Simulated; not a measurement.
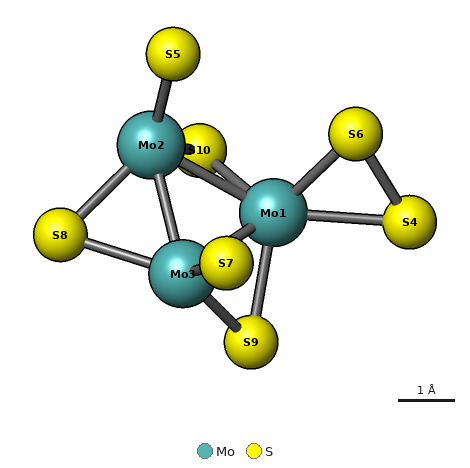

Figure 1. The structure (ball-and-stick view, seen at a tilt; atoms are numbered from 1 in the order of the input). Sticks mark near contacts.

**Single-point calculation of Mo3S7 (charge −1)**

- system: Mo3S7, charge −1, multiplicity 2
- method: UKS PBE-D4/def2-SVP

The geometry comes from this level: r2SCAN-D4/def2-SVP.

Log:
```
Functional definition: PBE
  name "PBE"
  cite "Perdew, Burke & Ernzerhof, Phys. Rev. Lett. 77, 3865 (1996) doi:10.1103/PhysRevLett.77.3865"
  parent pbe
  parameter kappa = 0.804
  parameter beta = 0.06672455060314922
  exchange = pbe_x(kappa = kappa, mu = beta*pi^2/3)
  correlation = pbe_c(beta = beta)
2344 factors; their error is unknown
mean field evaluation 1: about -81291.4359 eV, gradient 2.1e2 eV
mean field evaluation 2: about -81322.8422 eV, gradient 3.8e1 eV
mean field evaluation 4: about -81363.3853 eV, gradient 1.6e1 eV
mean field evaluation 8: about -81377.1612 eV, gradient 6.8e-1 eV
mean field evaluation 16: about -81058.9501 eV, gradient 2.1e2 eV
mean field evaluation 32: about -81372.8299 eV, gradient 2.0e1 eV
mean field evaluation 64: about -81375.1359 eV, gradient 4.0e0 eV
mean field evaluation 96: about -81376.8726 eV, gradient 1.2e0 eV
mean field -81377.01127899 eV, -2990.5500051835 hartree, gradient 2.7e-5 eV, S^2 0.753188; 9 other end points of the search recorded, 0 dependent functions left out
reference -81377.01135402 eV, -2990.5500079407 hartree; 78, 77 occupied and 141, 142 virtual orbitals, 2344 factors
Total energy: -81378.12795593 eV, -2990.5910423041 hartree
```

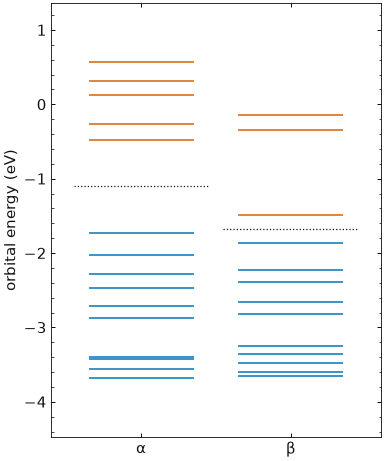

Figure 2. Orbital energies near the frontier for α and β spins; the dotted line parts filled from empty levels, and levels within 0.02 eV of each other stand side by side. α: highest filled −1.73 eV, lowest empty −0.48 eV, 1.25 eV apart; β: highest filled −1.87 eV, lowest empty −1.48 eV, 0.39 eV apart.

This output came from the following input.

Input:
```yaml
crystal:
  periodic: [false, false, false]
  atoms:
    - {symbol: Mo, position_ang: [0.629507, -0.286946, -0.980757]}
    - {symbol: Mo, position_ang: [-1.108132, -1.115168, 0.754323]}
    - {symbol: Mo, position_ang: [0.710889, 0.557461, 1.418028]}
    - {symbol: S, position_ang: [1.190001, 0.993136, -2.990024]}
    - {symbol: S, position_ang: [-3.030134, -0.238673, 0.403987]}
    - {symbol: S, position_ang: [-0.795534, 0.938692, -2.294618]}
    - {symbol: S, position_ang: [-0.089383, 2.542579, 1.473646]}
    - {symbol: S, position_ang: [-0.118956, -1.089818, 2.873807]}
    - {symbol: S, position_ang: [2.636529, 0.183082, 0.163766]}
    - {symbol: S, position_ang: [-0.024795, -2.484346, -0.822148]}
basis:
  gaussian: {orbitals: def2-SVP, initial_orbitals: start.molden}
total_charge: -1
magnetization: {spin_polarized: true, initial_magnetization: 1}
hamiltonian: {xc: pbe, dispersion: d4}
output: {orbitals: {seedname: orbitals}}
```

Command:
```bash
dft run in.yaml --threads 6 --pin off --events-out ev --progress --plain --max-ram 7833MiB
```

Key numbers:

```json
{"quantity": "outcome", "value": "converged"}
{"quantity": "total energy", "value": "−81378.1280 eV"}
{"quantity": "mean-field energy", "value": "−81377.0114 eV"}
{"quantity": "dispersion energy", "value": "−1.1166 eV"}
{"quantity": "⟨S²⟩", "value": "0.753"}
{"quantity": "SCF solution under orbital rotations", "value": "stable"}
{"quantity": "HOMO (either spin)", "value": "−1.73 eV"}
{"quantity": "LUMO (either spin)", "value": "−1.48 eV"}
{"quantity": "hardware", "value": "6 threads of Intel Xeon @ 2.70GHz, 180 GiB of memory available, shared host"}
{"quantity": "wall time", "value": "35 s (CPU time 3 min)"}
{"quantity": "peak memory", "value": "0.78 GiB"}
```
